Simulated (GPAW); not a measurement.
# Sc2C (P-3m1): the C K absorption edge

Aim: the near-edge shape at the C K edge of Sc2C (P-3m1), and what the core hole does to it.

Calculated with GPAW 26.7.0; X-ray absorption from dipole matrix elements to empty bands, plane-wave PAW LDA.

## (1) The structure

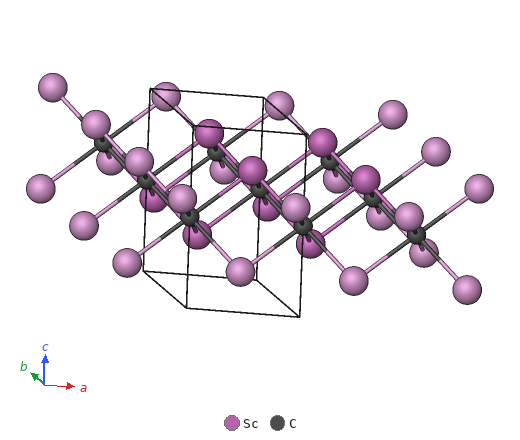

The starting structure, seen slightly off an axis (scandium purple, carbon dark grey). 2×2×1 cells are drawn. Some periodic images of atoms are drawn too.

As a file:

```xyz
3
Lattice="3.3328 0.0000 0.0000 -1.6664 2.8863 0.0000 0.0000 0.0000 5.6499" Properties=species:S:1:pos:R:3 pbc="T T T"
Sc    0.0000    1.9242    1.5957
Sc    1.6664    0.9621    4.0541
C     0.0000    0.0000    2.8249
```

## (2) Ground state of the crystal

The ground state comes first: it tells whether the system has a gap, which decides how the excited electron is treated.

The input, scf.py:

```python
import numpy as np
from ase import Atoms
from ase.parallel import parprint, paropen
from gpaw import GPAW, PW, FermiDirac, Mixer, MixerDif, setup_paths
from gpaw.test import gen
setup_paths.insert(0, '.')
gen('C', name='nch1s', xcname='LDA', corehole=(1, 0, 0), write_xml=True)
from gpaw.mpi import world
world.barrier()

atoms = Atoms('Sc2C',
    cell=[[3.33283715, 0, 0],
     [-1.66641858, 2.88632164, 0],
     [0, 0, 5.64986816]],
    scaled_positions=[[0.33333333, 0.66666667, 0.28243633],
     [0.66666667, 0.33333333, 0.71756367],
     [0, 0, 0.5]],
    pbc=True)
atoms.calc = calc = GPAW(legacy_gpaw=True, mode=PW(430, force_complex_dtype=True), xc='LDA', setups={2: 'nch1s'},
    kpts={'size': (9, 9, 5), 'gamma': True}, occupations=FermiDirac(0.05),
    charge=0, mixer=Mixer(0.1, 5, 50), maxiter=150,
    convergence={'density': 0.0001, 'eigenstates': 1e-6}, txt='scf.txt')
energy = atoms.get_potential_energy() + calc.get_reference_energy()
ef = calc.get_fermi_level()
out = dict(energy=energy, fermi=ef, forces=atoms.get_forces().tolist())
parprint(f'all-electron energy {energy:.4f} eV, Fermi level {ef:.4f} eV')
ev = np.array([[calc.get_eigenvalues(k, s) for k in range(len(calc.get_ibz_k_points()))] for s in range(calc.get_number_of_spins())])
out['homo'], out['lumo'], out['counts'] = ev[ev < ef].max(), ev[ev > ef].min(), sorted(set((ev < ef).sum((0, 2)).tolist()))
out['filled'] = (ev[:, 0] < ef).sum(1).tolist()
import json
with paropen('out.json', 'w') as f:
    json.dump(out, f)
```

The run is started by

```sh
> OMP_NUM_THREADS=1 mpirun -n 4 gpaw python scf.py
```

Numbers of over 12 decimals in the logs are rounded to 6 here.

The log of the run:

```text
Input parameters:
  convergence: {density: 0.0001,
                eigenstates: 1e-06}
  kpts: {gamma: True,
         size: (9, 9, 5)}
  maxiter: 150
  mixer: {backend: pulay,
          beta: 0.1,
          method: separate,
          nmaxold: 5,
          weight: 50}
  mode: {ecut: 430.0,
         force_complex_dtype: True,
         name: pw}
  occupations: {fixmagmom: False,
                name: fermi-dirac,
                width: 0.05}
  setups: {2: nch1s}

Initialize ...

[... PAW data sets ...]

Reference energy: -42502.058972  # eV

Spin-paired calculation

[... convergence settings ...]
Symmetries present (total): 4
  [... symmetry matrices ...]

405 k-points: 9 x 9 x 5 Monkhorst-Pack grid
115 k-points in the irreducible part of the Brillouin zone
       k-points in crystal coordinates                weights
   0:     0.00000000    0.00000000    0.00000000          1/405
   1:     0.00000000    0.00000000    0.20000000          2/405
   2:     0.00000000    0.00000000    0.40000000          2/405
   3:     0.11111111   -0.22222222    0.00000000          2/405
   4:     0.11111111   -0.22222222    0.20000000          4/405
   5:     0.11111111   -0.22222222    0.40000000          4/405
   6:     0.11111111   -0.11111111   -0.40000000          4/405
   7:     0.11111111   -0.11111111   -0.20000000          4/405
   8:     0.11111111   -0.11111111    0.00000000          4/405
   9:     0.11111111   -0.11111111    0.20000000          4/405
          ...
 114:     0.44444444    0.44444444    0.40000000          4/405

Wave functions: Plane wave expansion
  Cutoff energy: 430.000 eV
  Number of coefficients (min, max): 1088, 1123
  Pulay-stress correction: 0.000000 eV/Ang^3 (de/decut=0.000000)
  Using FFTW library
  Wavefunction extrapolation:
    Improved wavefunction reuse through dual PAW basis

Occupation numbers: Fermi-Dirac:
  width: 0.0500  # eV

Eigensolver
   Davidson(niter=2)

Densities:
  Coarse grid: 16*16*28 grid
  Fine grid: 32*32*56 grid
  Total Charge: 0.000000

Density mixing:
  Method: separate
  Backend: pulay
  Linear mixing parameter: 0.1
  old densities: 5
  Width of damping distribution: 1.1
  Damping of long wavelength oscillations: 50

[... Hamiltonian set-up ...]
Number of atoms: 3
Number of atomic orbitals: 30
Number of bands in calculation: 20
Number of valence electrons: 26
Bands to converge: occupied

... initialized

Initializing position-dependent things.

Density initialized from atomic densities
Creating initial wave functions:
  20 bands from LCAO basis set

            Sc

       C Sc

Atomic positions and initial magnetic moments

Positions:
   0 Sc    -0.000000    1.924214    1.595728    ( 0.0000,  0.0000,  0.0000)
   1 Sc     1.666419    0.962107    4.054140    ( 0.0000,  0.0000,  0.0000)
   2 C      0.000000    0.000000    2.824934    ( 0.0000,  0.0000,  0.0000)

Unit cell:
           periodic     x           y           z      points  spacing
  1. axis:    yes    3.332837    0.000000    0.000000    16     0.1804
  2. axis:    yes   -1.666419    2.886322    0.000000    16     0.1804
  3. axis:    yes    0.000000    0.000000    5.649868    28     0.2018

  Lengths:   3.332837   3.332837   5.649868
  Angles:   90.000000  90.000000 120.000000

Effective grid spacing dv^(1/3) = 0.1965

iter:   1   -25.480759
iter:   2   -23.061080   +0.20  -0.96
iter:   3   -21.592907   +0.69  -1.08
iter:   4   -21.723383   -0.11  -1.52
iter:   5   -21.788470   -0.36  -1.48
iter:   6   -21.877319   -0.31  -1.49
iter:   7   -22.051190   -0.37  -1.91
iter:   8   -22.138937   -0.57  -1.84
[...]
iter:  12   -21.841621   -1.53  -1.82
iter:  13   -21.828528   -1.03  -2.12
iter:  14   -21.837922   -1.45  -2.68
iter:  15   -21.838713c  -2.06  -2.68
iter:  16   -21.839474c  -2.72  -2.89
iter:  17   -21.841121c  -2.22  -2.99
iter:  18   -21.839794c  -3.19  -2.90
iter:  19   -21.839894c  -3.50  -3.59
iter:  20   -21.839865c  -3.99  -3.55
iter:  21   -21.839876c  -4.39  -3.73
[...]
iter:  27   -21.839874c  -4.65  -3.46
iter:  28   -21.839873c  -4.95  -3.93
iter:  29   -21.839872c  -5.50  -3.99
iter:  30   -21.839871c  -5.86  -4.16c
iter:  31   -21.839871c  -5.41  -4.27c
iter:  32   -21.839872c  -5.90  -4.24c
iter:  33   -21.839873c  -6.73c -4.28c

Converged after 33 iterations.

Dipole moment: (-0.000000, 0.000000, -0.000000) |e|*Ang

Energy contributions relative to reference atoms: (reference = -42502.058972)

Kinetic:         +5.603475
Potential:       -6.444287
External:        +0.000000
XC:             -21.312539
Entropy (-ST):   -0.024697
Local:           +0.325826
SIC:             +0.000000
--------------------------
Free energy:    -21.852221
Extrapolated:   -21.839873

Showing only first 2 kpts
 Kpt  Band  Eigenvalues  Occupancy
  0    11      4.40024    2.00000
  0    12      4.40026    2.00000
  0    13      7.50204    0.00000
  0    14      7.60649    0.00000

  1    11      4.38629    2.00000
  1    12      4.38631    2.00000
  1    13      7.33043    0.00000
  1    14      7.53663    0.00000

Fermi level: 5.74847

No gap
No difference between direct/indirect transitions

Forces in eV/Ang:
  0 Sc   -0.00000   -0.00000    0.52544
  1 Sc    0.00000    0.00000   -0.52544
  2 C    -0.00000    0.00000    0.00000
Scalar-relativistic atomic LDA calculation for C (Carbon, Z=6)
Core hole in 1s state (1s occupation: 2.0)
300 radial gridpoints.
|------------------------------------------------|
|------------------------------------------------|
[... the atom generator's iteration count ...]

Energy contributions:
-------------------------
Kinetic:      +37.233774
XC:            -4.729621
Potential:    -69.944456
-------------------------
Total:        -37.440303

state      eigenvalue         ekin         rmax
-----------------------------------------------
1s^2.0 :    -9.951671    15.733548        0.175
2s^2.0 :    -0.501207     1.649369        1.216
2p^2.0 :    -0.198967     1.233970        1.191
-----------------------------------------------
(units: Bohr and Hartree)

Generating PAW setup
Kinetic energy of the core from tauc = 31.481335
Cutoffs:
rc(s)=1.200
rc(p)=1.200
rc(d)=1.200
rc(vbar)=1.080
rc(comp)=1.200
rc(nct)=1.200

Kinetic energy of the core states: 31.467096
Charge: 0.0
Core electrons: 2.0
Valence electrons: 4.0
Pseudo-core charge: 0.032813
Shape function alpha=6.944
Pseudo-electron charge 4.032078
state    eigenvalue         norm
--------------------------------
2s(2) :    -0.501207     1.045313
*s    :     0.498793
2p(2) :    -0.198967     0.954320
*p    :     0.801033
*d    :     0.000000
--------------------------------

Diagonalizing with gridspacing h=0.050

state   all-electron     PAW
-------------------------------
2s:      -0.501207    -0.501829
2p:      -0.198967    -0.199729
*d:                    0.045938
*f:                    0.074849
-------------------------------
all-electron energy -42523.8988 eV, Fermi level 5.7485 eV
```

The job ended after 20 s (4 MPI ranks of Arm Neoverse V2, shared host; peak memory 0.18 GiB; 79 s of CPU time).

The mesh shows no gap, so the system is treated as a metal and the core electron is put at the Fermi level (neutral cell).

## (3) Spectrum without a core hole, C atom 3

Without a hole the spectrum is the empty density of states of the right symmetry on the absorber, weighted by matrix elements. It needs only the small cell and serves as the baseline. The data set with a hole of occupation 0 only carries the core orbital.

The absorber has 6 Sc at 2.28 Å (octahedral, site symmetry -3m).

The input, xas.py:

```python
import numpy as np
from ase import Atoms
from ase.parallel import parprint, paropen
from gpaw import GPAW, PW, FermiDirac, Mixer, MixerDif, setup_paths
from gpaw.test import gen
setup_paths.insert(0, '.')
gen('C', name='nch1s', xcname='LDA', corehole=(1, 0, 0), write_xml=True)
from gpaw.mpi import world
world.barrier()

atoms = Atoms('Sc2C',
    cell=[[3.33283715, 0, 0],
     [-1.66641858, 2.88632164, 0],
     [0, 0, 5.64986816]],
    scaled_positions=[[0.33333333, 0.66666667, 0.28243633],
     [0.66666667, 0.33333333, 0.71756367],
     [0, 0, 0.5]],
    pbc=True)
atoms.calc = calc = GPAW(legacy_gpaw=True, mode=PW(430, force_complex_dtype=True), xc='LDA', setups={2: 'nch1s'},
    kpts={'size': (12, 12, 6), 'gamma': True}, occupations=FermiDirac(0.1),
    charge=0, mixer=Mixer(0.1, 5, 50), maxiter=150,
    convergence={'density': 0.0001, 'eigenstates': 1e-6}, txt='scf.txt')
energy = atoms.get_potential_energy() + calc.get_reference_energy()
ef = calc.get_fermi_level()
out = dict(energy=energy, fermi=ef, forces=atoms.get_forces().tolist())
parprint(f'all-electron energy {energy:.4f} eV, Fermi level {ef:.4f} eV')
ev = np.array([[calc.get_eigenvalues(k, s) for k in range(len(calc.get_ibz_k_points()))] for s in range(calc.get_number_of_spins())])
out['homo'], out['lumo'], out['counts'] = ev[ev < ef].max(), ev[ev > ef].min(), sorted(set((ev < ef).sum((0, 2)).tolist()))
out['filled'] = (ev[:, 0] < ef).sum(1).tolist()

from ase.units import Ha
from gpaw.xas import dipole_matrix_elements
nb = int(calc.get_number_of_electrons() / 2) + 46
top = nb
nscf = calc.fixed_density(kpts={'size': (7, 7, 4), 'gamma': True},
    convergence={'eigenstates': 1.0}, txt='nscf.txt')
nscf.diagonalize_full_hamiltonian(nbands=nb)
cell = atoms.cell.array
ops = [cell.T @ U.T @ np.linalg.inv(cell.T) for U in nscf.wfs.kd.symmetry.op_scc]
E = np.arange(-25, 34, 0.1)
fwhm = np.interp(E, [4, 25], [0.9, 3.5])
Y, X, zero, highest = 0, 0, 1e9, 1e9
for spin in range(nscf.get_number_of_spins()):
    wfs = nscf.wfs
    A = dipole_matrix_elements(wfs.setups[2])
    eps = np.zeros((wfs.kd.nibzkpts, nb))
    d = np.zeros((3, A.shape[1], wfs.kd.nibzkpts, nb), complex)
    for kpt in wfs.kpt_u:
        if kpt.s == spin and 2 in kpt.P_ani:
            eps[kpt.k] = kpt.eps_n * Ha
            d[:, :, kpt.k] = (kpt.weight * wfs.nspins / 2) ** 0.5 * np.inner(A, kpt.P_ani[2])
    world.sum(eps)
    world.sum(d)
    T = np.einsum('amkn,bmkn->abkn', d, d.conj()).real
    T = sum(np.einsum('ai,ijkn,bj->abkn', R, T, R) for R in ops) / len(ops)
    empty = eps > ef
    zero, highest = min(zero, eps[empty].min()), min(highest, eps[:, top - 1].min())
    lines = [(eps, T, empty)] if spin == 0 else lines + [(eps, T, empty)]
for eps, T, empty in lines:
    f = np.einsum('aakn->akn', T).reshape(3, -1)
    x = eps.ravel() - zero
    w = np.interp(x, E, fwhm) / 2.35482
    g = np.exp(-0.5 * ((E[:, None] - x) / w) ** 2) / (w * (2 * np.pi) ** 0.5)
    Y = Y + (f * empty.ravel()) @ g.T
    X = X + (f * ~empty.ravel()) @ g.T
out.update(E=E.round(2).tolist(), xas=Y.tolist(), xes=X.tolist(), zero=zero, valid=highest - zero, nk=len(eps), nb=nb)
for i in range(0, len(E), 10):
    parprint(f'{E[i]:7.2f}', *(f'{v:10.3e}' for v in Y[:, i]))
import json
with paropen('out.json', 'w') as f:
    json.dump(out, f)
```

The run is started by

```sh
> OMP_NUM_THREADS=1 mpirun -n 4 gpaw python xas.py
```

The log of the run:

```text
Input parameters:
  convergence: {density: 0.0001,
                eigenstates: 1e-06}
  kpts: {gamma: True,
         size: (12, 12, 6)}
  maxiter: 150
  mixer: {backend: pulay,
          beta: 0.1,
          method: separate,
          nmaxold: 5,
          weight: 50}
  mode: {ecut: 430.0,
         force_complex_dtype: True,
         name: pw}
  occupations: {fixmagmom: False,
                name: fermi-dirac,
[...]
*p    :     0.801033
*d    :     0.000000
--------------------------------

Diagonalizing with gridspacing h=0.050

state   all-electron     PAW
-------------------------------
2s:      -0.501207    -0.501829
2p:      -0.198967    -0.199729
*d:                    0.045938
*f:                    0.074849
-------------------------------
all-electron energy -42523.9020 eV, Fermi level 5.7394 eV
[...]
32.00  2.181e-04  2.181e-04  1.570e-04
  33.00  1.894e-04  1.894e-04  1.379e-04
[key lines of the parts left out:]
Converged after 31 iterations.
Dipole moment: (-0.000000, -0.000000, -0.000000) |e|*Ang
Free energy:    -21.887713
Fermi level: 5.73940
```

Run time: 87 s. Hardware: 4 MPI ranks; peak memory 0.36 GiB.

The C K spectrum, C atom 3, no core hole (energy from the lowest empty level; intensity scaled to a mean of 1 over the first 20 eV; polarised curves are means over the symmetry-equivalent atoms):

```csv
E (eV),isotropic,ε ⊥ c,ε ∥ c
-2.0,0.00,0.00,0.00
-0.5,0.04,0.04,0.05
1.0,0.31,0.28,0.37
2.5,0.45,0.48,0.39
4.0,1.26,1.20,1.37
5.5,2.49,2.68,2.12
7.0,1.24,1.06,1.59
8.5,0.68,0.37,1.28
10.0,0.97,0.94,1.02
11.5,0.97,1.09,0.72
13.0,1.28,1.57,0.70
14.5,1.18,1.44,0.66
16.0,0.83,0.80,0.89
17.5,0.77,0.53,1.26
19.0,0.65,0.53,0.90
20.5,0.55,0.54,0.58
22.0,0.45,0.43,0.49
23.5,0.47,0.45,0.50
25.0,0.59,0.60,0.56
26.5,0.78,0.78,0.76
28.0,0.93,0.89,1.01
29.5,0.92,0.90,0.96
31.0,0.79,0.85,0.68
```

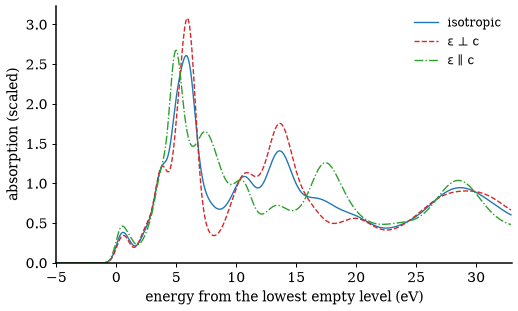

The C K edge, C atom 3, no core hole: main maxima at 5.8, 10.7 and 13.6 eV.

Main maxima below 24 eV (height): 0.6 eV (0.38), 5.8 eV (2.61), 10.7 eV (1.09) and 13.6 eV (1.41). A K edge sees empty p states on the absorber.

The same matrix elements for filled bands give the C K emission of C atom 3 (ground-state approximation; energy from the lowest empty level, largest value 1):

```csv
E (eV),emission
-24.0,0.00
-22.5,0.00
-21.0,0.00
-19.5,0.00
-18.0,0.00
-16.5,0.00
-15.0,0.00
-13.5,0.00
-12.0,0.00
-10.5,0.00
-9.0,0.00
-7.5,0.00
-6.0,0.00
-4.5,0.02
-3.0,0.49
-1.5,0.90
0.0,0.05
1.5,0.00
3.0,0.00
```

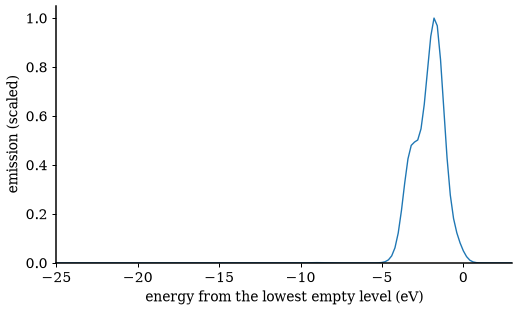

X-ray emission from the filled bands.

Emission maxima: -1.8 eV (1.00).

## (4) Supercell without a hole, the energy reference

The photon energy needs a difference of total energies, so the cell and mesh of the coming hole run are first run without a hole.

scf.py: that of step 2 with these lines changed.

```diff
@@ -10,12 +10,21 @@
 
-atoms = Atoms('Sc2C',
-    cell=[[3.33283715, 0, 0],
-     [-1.66641858, 2.88632164, 0],
-     [0, 0, 5.64986816]],
-    scaled_positions=[[0.33333333, 0.66666667, 0.28243633],
-     [0.66666667, 0.33333333, 0.71756367],
-     [0, 0, 0.5]],
+atoms = Atoms('Sc8C4',
+    cell=[[-1.66641858, -2.88632164, -5.64986816],
+     [1.66641858, 2.88632164, -5.64986816],
+     [3.33283715, -5.77264328, 0]],
+    scaled_positions=[[0.69211517, 0.0254485, 0.83333333],
+     [0.69211517, 0.0254485, 0.33333333],
+     [0.19211517, 0.5254485, 0.83333333],
+     [0.19211517, 0.5254485, 0.33333333],
+     [0.30788483, 0.9745515, 0.16666667],
+     [0.30788483, 0.9745515, 0.66666667],
+     [0.80788483, 0.4745515, 0.16666667],
+     [0.80788483, 0.4745515, 0.66666667],
+     [0.75, 0.75, 0],
+     [0.75, 0.75, 0.5],
+     [0.25, 0.25, 0],
+     [0.25, 0.25, 0.5]],
     pbc=True)
-atoms.calc = calc = GPAW(legacy_gpaw=True, mode=PW(430, force_complex_dtype=True), xc='LDA', setups={2: 'nch1s'},
-    kpts={'size': (9, 9, 5), 'gamma': True}, occupations=FermiDirac(0.05),
+atoms.calc = calc = GPAW(legacy_gpaw=True, mode=PW(430, force_complex_dtype=True), xc='LDA', setups={8: 'nch1s'},
+    kpts={'size': (3, 3, 3), 'gamma': True}, occupations=FermiDirac(0.1),
     charge=0, mixer=Mixer(0.1, 5, 50), maxiter=150,
```

The run is started by

```sh
> OMP_NUM_THREADS=1 mpirun -n 4 gpaw python scf.py
```

The log of the run:

```text
Input parameters:
  convergence: {density: 0.0001,
                eigenstates: 1e-06}
  kpts: {gamma: True,
         size: (3, 3, 3)}
  maxiter: 150
  mixer: {backend: pulay,
          beta: 0.1,
          method: separate,
          nmaxold: 5,
          weight: 50}
  mode: {ecut: 430.0,
         force_complex_dtype: True,
         name: pw}
  occupations: {fixmagmom: False,
                name: fermi-dirac,
[...]
2s(2) :    -0.501207     1.045313
*s    :     0.498793
2p(2) :    -0.198967     0.954320
*p    :     0.801033
*d    :     0.000000
--------------------------------

Diagonalizing with gridspacing h=0.050

state   all-electron     PAW
-------------------------------
2s:      -0.501207    -0.501829
2p:      -0.198967    -0.199729
*d:                    0.045938
*f:                    0.074849
-------------------------------
all-electron energy -170095.6048 eV, Fermi level 5.7355 eV
[key lines of the parts left out:]
Converged after 40 iterations.
Dipole moment: (-0.000000, -0.000000, -0.000001) |e|*Ang
Free energy:    -87.550657
Fermi level: 5.73547
```

Run time: 62 s. Hardware: 4 MPI ranks; peak memory 0.29 GiB; 4.1 min of CPU time.

Reference energy: -170095.605 eV with the cores included.

(Part 1 of 3 ends here.)

[Banner, clock and machine lines of the logs are left out without a mark of their own.]

[Logs are printed without paths, hosts, clocks, repeated set-up lines and the standing remarks that a program may print on its own settings, such as how far it seeks lower states.]

[Hosts, paths, dates, database ids (printed as entryN), source tags and the programs' standing remarks are cut or masked in the printed files.]

[Lists of maxima count a maximum above −3 eV only where it reaches 4 % of the highest in the window and stands out from its surroundings by 2 % of it (1.5 % where it reaches 55 %); shoulders and weaker maxima are passed over, and of the rest the first, up to two pre-edge ones and the few strongest are named.]
